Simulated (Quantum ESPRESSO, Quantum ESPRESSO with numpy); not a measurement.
# BAs: |S| of holes against n = N_ionised, fitted and tested on a withheld row

System: BAs, 2 B and 2 As in the cell, space group P6_3mc. Cell as run: a = 3.341, b = 3.341, c = 5.531 Å, angles 90.0, 90.0, 120.0°, 4 atoms. From the study “What limits the mobility in BAs”.

Method: DFT LDA, scalar-relativistic, plane waves, GBRV ultrasoft pseudopotentials (Quantum ESPRESSO 7.5). Settings shared by all rows: cutoff 40 Ry, fixed occupations. Two models stand side by side: the polaron model dresses the carrier and counts polar modes alone, while the relaxation-time model keeps the bare mass and adds acoustic and impurity scattering, so their mobilities need not agree. Hellwarth's formula also reads low where kT is well under the phonon energy, by about 3kT/2ħω. These are closed-form models on parabolic, isotropic bands, good for trends. They leave out intervalley, optical deformation and piezoelectric scattering, so where polar coupling is weak the mobilities can be several times too high, for holes up to ten times.

Parabolic valleys; elastic rates added, polar scattering with in-scattering (Rode's ladder).

Computed values, one withheld:

```
n = N_ionised (cm⁻³)  |S| of holes (μV/K)
            1.000e15                  995
            1.000e16                    ?
            1.000e17                  659
            1.000e18                  498
            1.000e19                  298
            1.000e20                  112
```

Q: Fit the rows given and predict the |S| of holes at n = N_ionised = 1.000e16 cm⁻³.

**Law.** For a non-degenerate semiconductor the Seebeck coefficient moves by (k/e) ln 10 = 198 μV/K for each decade of carriers, a straight line in log10 n. Only rows with |S| over 200 μV/K (a picked bound, near the onset of degeneracy) and past any maximum of |S| are used. In symbols, S = c0 + c1 log10 n, with |S| of holes in μV/K.

**Fit.** Least squares on 4 rows: the means are 17.25 for log10 n and 612.5 for the value; the sums about the means are Sxx = 8.75 and Sxy = -1508.5. So c1 = Sxy/Sxx = -172.4 and c0 = 612.5 − c1 × 17.25 = 3586.4.

```
n = N_ionised (cm⁻³)  log10 n  computed     fit  computed − fit
            1.000e15       15       995  1000.4            -5.4
            1.000e17       17       659   655.6             3.4
            1.000e18       18       498   483.2            14.8
            1.000e19       19       298   310.8           -12.8
```

The slope is -172 μV/K a decade, 87 % of the non-degenerate 198.

**Prediction.** At n = N_ionised = 1.000e16 cm⁻³, log10 n = 16, so the law predicts 828.0 μV/K. The computed value is 820 μV/K, 8.0 below the prediction (1.0 % of it). The row lies between fitted rows, so this is an interpolation. The miss is smaller than the rms residual of the fit, 10.3.

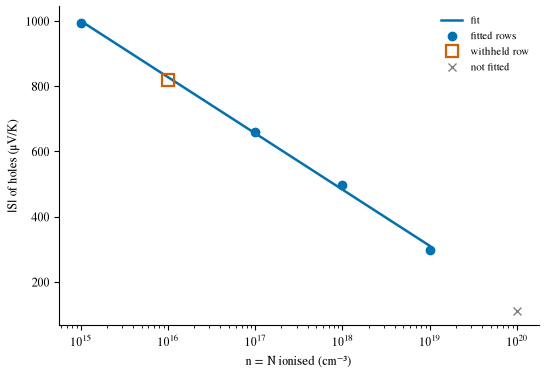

The rows, the fitted law and the withheld row.

Wall times in the study that this comes from, which may hold more runs than are used here (LDA, BAs, 4 atoms, cutoff 40 Ry), on shared hosts:

| program | run | k-mesh | dense mesh | hardware | runs | wall time |
| --- | --- | --- | --- | --- | --- | --- |
| Quantum ESPRESSO's pw.x | SCF | 6×6×4 | – | 4 MPI ranks of Intel Xeon Platinum 8488C (Sapphire Rapids) | 1 | 3.5 s |
| Quantum ESPRESSO's pw.x | cell relaxation | 9×9×4 | – | 4 MPI ranks of Intel Xeon Platinum 8488C (Sapphire Rapids) | 1 | 20 s |
| Quantum ESPRESSO's pw.x | SCF | 9×9×4 | – | 4 MPI ranks of Intel Xeon Platinum 8488C (Sapphire Rapids) | 1 | 5.4 s |
| Quantum ESPRESSO's pw.x | states at fixed density | 24×24×10 | 24×24×10 | 4 MPI ranks of Intel Xeon Platinum 8488C (Sapphire Rapids) | 1 | 30 s |
| Quantum ESPRESSO's pw.x | bands at fixed density | – | – | 4 MPI ranks of Intel Xeon Platinum 8488C (Sapphire Rapids) | 8 | 2.1 to 14 s each |
| Quantum ESPRESSO's pw.x | relaxation of atoms | 6×6×4 | – | 4 MPI ranks of Intel Xeon Platinum 8488C (Sapphire Rapids) | 6 | 4.5 to 9.8 s each |
| Quantum ESPRESSO's ph.x | phonons by linear response | 9×9×4 | – | 4 MPI ranks of Intel Xeon Platinum 8488C (Sapphire Rapids) | 1 | 70 s |
| Quantum ESPRESSO's dynmat.x | zone-centre modes, IR and Raman | 9×9×4 | – | 1 thread of Intel Xeon Platinum 8488C (Sapphire Rapids) | 3 | 0.63 to 0.64 s each |

Each time is that of one step. Some steps read the files of earlier runs, which need not all be listed here.

[Launcher and loader lines and one remark on files are left out of these logs.]

[Logs are printed without paths, hosts, clocks, repeated set-up lines and the standing remarks that a program may print on its own settings, such as how far it seeks lower states.]

[Hosts, paths, dates, database ids (printed as entryN), source tags and the programs' standing remarks are cut or masked in the printed files.]
